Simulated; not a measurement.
Single-point calculation of C5H8AlClO3

- system: C5H8AlClO3, SMILES CC1=CC(C)=[O+][Al-]([OH])([Cl])[O]1
- method: RKS wB97M-V/cc-pVTZ-rifit

Some settings of this run were made unusual or wrong on purpose. The geometry comes from this level: PBE0-D4/def2-TZVP. Figures and captions count atoms from 1; the log counts them from 0 in places.

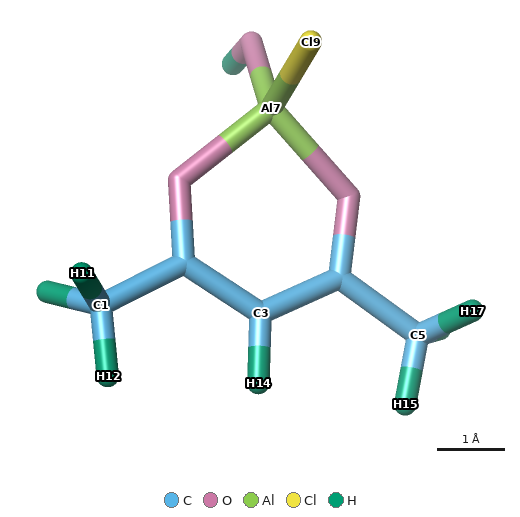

*The structure (stick view, seen at a tilt; atoms are numbered from 1 in the order of the input). Sticks mark near contacts.*

Input file:
```yaml
crystal:
  periodic: [false, false, false]
  atoms:
    - {symbol: C, position_ang: [2.069800, -1.215318, -1.296243]}
    - {symbol: C, position_ang: [1.066448, -0.511257, -0.450348]}
    - {symbol: C, position_ang: [-0.208414, -0.229975, -0.940589]}
    - {symbol: C, position_ang: [-1.198023, 0.385163, -0.174400]}
    - {symbol: C, position_ang: [-2.559286, 0.617160, -0.732154]}
    - {symbol: O, position_ang: [-1.022078, 0.776652, 1.027517]}
    - {symbol: Al, position_ang: [0.555380, 0.820050, 1.916440]}
    - {symbol: O, position_ang: [0.476536, 0.143319, 3.465847]}
    - {symbol: Cl, position_ang: [1.320693, 2.782529, 1.820812]}
    - {symbol: O, position_ang: [1.456756, -0.204286, 0.725362]}
    - {symbol: H, position_ang: [2.938767, -0.564673, -1.424990]}
    - {symbol: H, position_ang: [1.672506, -1.491169, -2.270980]}
    - {symbol: H, position_ang: [2.416984, -2.108332, -0.771158]}
    - {symbol: H, position_ang: [-0.449553, -0.528385, -1.950096]}
    - {symbol: H, position_ang: [-2.668423, 0.224392, -1.741094]}
    - {symbol: H, position_ang: [-3.299404, 0.157268, -0.072999]}
    - {symbol: H, position_ang: [-2.759426, 1.691925, -0.733395]}
    - {symbol: H, position_ang: [0.153138, -0.733761, 3.654268]}
basis:
  gaussian: {orbitals: cc-pVTZ-rifit}
hamiltonian: {xc: {name: wB97M-V}}
output: {forces: true}
```

Machine: 4 CPU threads and a GPU, shared host.

Launch command:
```bash
dft run in.yaml --threads 4 --pin off --events-out ev --progress --plain --max-ram 66560MiB --backend cuda --devices 0, --max-vram 37GiB
```

Output:
```
Functional definition: wB97M-V
  name "wB97M-V"
  cite "Mardirossian & Head-Gordon, J. Chem. Phys. 144, 214110 (2016) doi:10.1063/1.4952647"
  cite "Becke, J. Chem. Phys. 107, 8554 (1997) doi:10.1063/1.475007"
  cite "Vydrov & Van Voorhis, J. Chem. Phys. 133, 244103 (2010) doi:10.1063/1.3521275"
  # Of w^i u^j: cxij and so on, Table III.
  parameter omega = 0.3/bohr
  parameter cx = 0.15
  parameter cx01 = 1.007
  parameter cx10 = 0.259
  parameter css00 = 0.443
  parameter css04 = -1.437
  parameter css10 = -4.535
  parameter css20 = -3.390
  parameter css43 = 4.278
  parameter cos00 = 1.000
  parameter cos10 = 1.358
  parameter cos20 = 2.924
  parameter cos21 = -8.812
  parameter cos60 = -1.390
  parameter cos61 = 9.142
  parameter b = 6.0
  parameter c = 0.01
  gx(w, u) = 1 - cx + cx01*u + cx10*w
  gss(w, u) = css00 + css04*u^4 + css10*w + css20*w^2 + css43*w^4*u^3
  gos(w, u) = cos00 + cos10*w + (cos20 + cos21*u)*w^2 + (cos60 + cos61*u)*w^6
  exchange = spin_sum(e_x_unif_sr(omega)*gx(b97_w, b97_u_x)) + cx*exact_x_sr(omega) + exact_x_lr(omega)
  correlation = spin_sum(e_c_pw_mod_same_spin*gss(b97_w, b97_u_same))
      + integral(e_c_pw_mod_opposite_spin*gos(b97_w_opposite, b97_u_opposite)) + vv10(b, c)
3283 factors; their error is unknown
513 factors; integrals over basis functions are off by at most 7.7e-6 eV
mean field evaluation 1: about -30280.9408 eV, gradient 5.3e1 eV
mean field evaluation 2: about -30281.8810 eV, gradient 5.6e1 eV
mean field evaluation 4: about -30286.4488 eV, gradient 2.6e0 eV
mean field evaluation 8: about -30286.4792 eV, gradient 7.0e-2 eV
mean field evaluation 16: about -30286.4748 eV, gradient 2.6e-4 eV
a density is far from that of the atoms, so the factors are made again for it
6761 factors; integrals over basis functions are off by at most 9.7e-4 eV
513 factors; integrals over basis functions are off by at most 7.7e-6 eV
mean field -30286.47479839 eV, -1113.0074199308 hartree, gradient 3.0e-5 eV, S^2 0.000000; 0 other end points of the search recorded, 0 dependent functions left out
the calculation of the forces begins
reference -30286.47484506 eV, -1113.0074216461 hartree; 46, 46 occupied and 1086, 1086 virtual orbitals, 6761 factors
Total energy: -30286.47484506 eV, -1113.0074216461 hartree
Atom 0 at     2.069800    -1.215318    -1.296243 Å, force     0.392302    -0.208363    -0.212491 eV/Å
Atom 1 at     1.066448    -0.511257    -0.450348 Å, force    -0.184797     0.274823     0.575815 eV/Å
Atom 2 at    -0.208414    -0.229975    -0.940589 Å, force     0.006992     0.016184     0.007679 eV/Å
Atom 3 at    -1.198023     0.385163    -0.174400 Å, force     0.435116     0.024703     0.500359 eV/Å
Atom 4 at    -2.559286     0.617160    -0.732154 Å, force    -0.463009     0.132820    -0.109662 eV/Å
Atom 5 at    -1.022078     0.776652     1.027517 Å, force     0.678357    -0.278713    -0.414299 eV/Å
Atom 6 at     0.555380     0.820050     1.916440 Å, force    -0.098002    -0.424484     0.567147 eV/Å
Atom 7 at     0.476536     0.143319     3.465847 Å, force     0.001656     0.452597    -1.454481 eV/Å
Atom 8 at     1.320693     2.782529     1.820812 Å, force    -0.301852    -0.787054     0.083012 eV/Å
Atom 9 at     1.456756    -0.204286     0.725362 Å, force    -0.755352     0.286168    -0.240335 eV/Å
Atom 10 at     2.938767    -0.564673    -1.424990 Å, force    -0.412650    -0.169322     0.074588 eV/Å
Atom 11 at     1.672506    -1.491169    -2.270980 Å, force     0.079308     0.126006     0.371074 eV/Å
Atom 12 at     2.416984    -2.108332    -0.771158 Å, force    -0.241779     0.357749    -0.145359 eV/Å
Atom 13 at    -0.449553    -0.528385    -1.950096 Å, force     0.074752     0.086856     0.331760 eV/Å
Atom 14 at    -2.668423     0.224392    -1.741094 Å, force     0.106783     0.116496     0.368805 eV/Å
Atom 15 at    -3.299404     0.157268    -0.072999 Å, force     0.383743     0.109791    -0.222661 eV/Å
Atom 16 at    -2.759426     1.691925    -0.733395 Å, force     0.192201    -0.410843     0.001932 eV/Å
Atom 17 at     0.153138    -0.733761     3.654268 Å, force     0.106232     0.294585    -0.082884 eV/Å
Dipole moment:    -0.444048    -0.807550    -1.021196 e Å
```

What the run reported:

- outcome: converged
- total energy: −30286.4748 eV
- SCF solution under orbital rotations: stable
- largest force (length of the vector): 1.523 eV/Å
- dipole moment: 6.61 D
- wall time: 27 s (CPU time 39 s)
- peak memory: 2.5 GiB

A setting was made wrong on purpose: basis. The program still converged; that alone doesn't make its numbers results for the intended system.

Hardware used: one NVIDIA H100 GPU, with 4 threads of AMD EPYC 7R13. The machine and GPU were shared, and the program was a development build.
